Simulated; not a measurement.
# LiBr: from ε₂ to the dielectric constant ε∞

LiBr (space group Fm3̄m, No. 225), with a = 5.501 Å. The response was computed with PBE, for independent particles, on a mesh of 4 × 4 × 4 k-points, with Gaussian lines of 0.25 eV full width.

By the Kramers–Kronig relation, ε₂ at all energies fixes ε₁ at zero, which with the ions held still is ε∞.

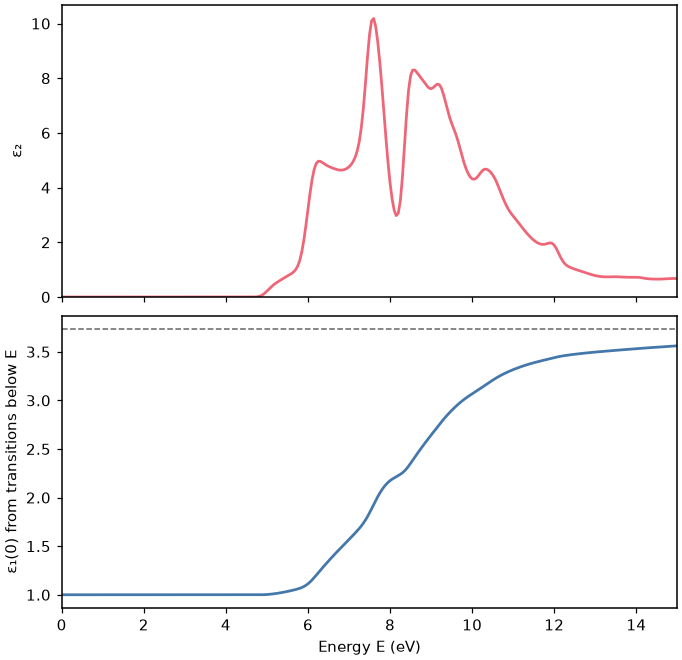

The lower curve adds up the transitions by ε₁(0) = 1 + (2/π) ∫ ε₂(E)/E dE, from zero to the energy on the axis. The dashed line marks where the run's own curve of ε₁ starts, 3.74. Half of what exceeds 1 is reached at 8.5 eV; transitions above 12 eV add 0.29. The integral ends at 3.56, so a small part comes from transitions beyond the plot. Weighted with E instead of 1/E, the same integral counts electrons: up to 15 eV it comes to 5.9 electrons for each LiBr.

Local fields, left out here, as a rule lower ε∞. No excitons are included, and in a crystal with so wide a gap they dominate the measured onset. Since PBE tends to underestimate gaps, a measured ε∞ is probably lower.

Measured cost: 1.6 s on 4 threads of Arm Neoverse V2, shared host (SCF and optical response, PBE, LiBr, 2 atoms, k-mesh 7×7×7, cutoff 420 eV, dense mesh 4×4×4).
